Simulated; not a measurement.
# TiSi₂: density of states by element and shell

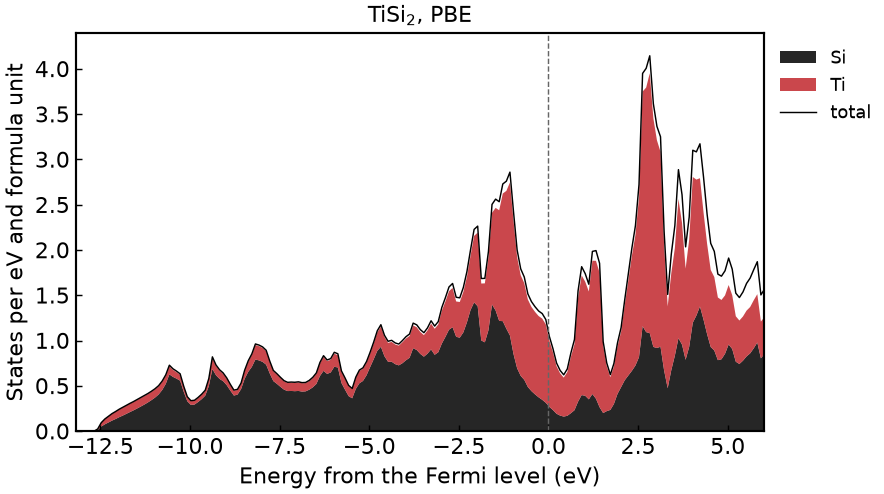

Zhiqinite (TiSi₂) in the orthorhombic space group Fddd, a = 4.773 Å, b = 8.236 Å and c = 8.523 Å. A PBE calculation by the program (a plane-wave cutoff of 420 eV and 10 × 10 × 10 k-points); the density of states was taken on 16 × 16 × 16 k-points. Zero is the Fermi level.

At the Fermi level lie 1.1 states per eV and formula unit, mostly Ti 3d (69 %) with Si 3p (23 %). From the Fermi level filled states run without a break down to −12.6 eV; the lowest 1 eV of this range is a mix of Si 3s (52 %), Ti 4s (35 %) and Si 3p (12 %). The highest peak of filled states in the plot, at about −1.1 eV, is a mix of Ti 3d (56 %) and Si 3p (37 %).

Measured cost: 46 s on 2 threads of Arm Neoverse V2, shared host (SCF, bands and DOS, PBE, TiSi2, 6 atoms, k-mesh 10×10×10, cutoff 420 eV, dense mesh 16×16×16).
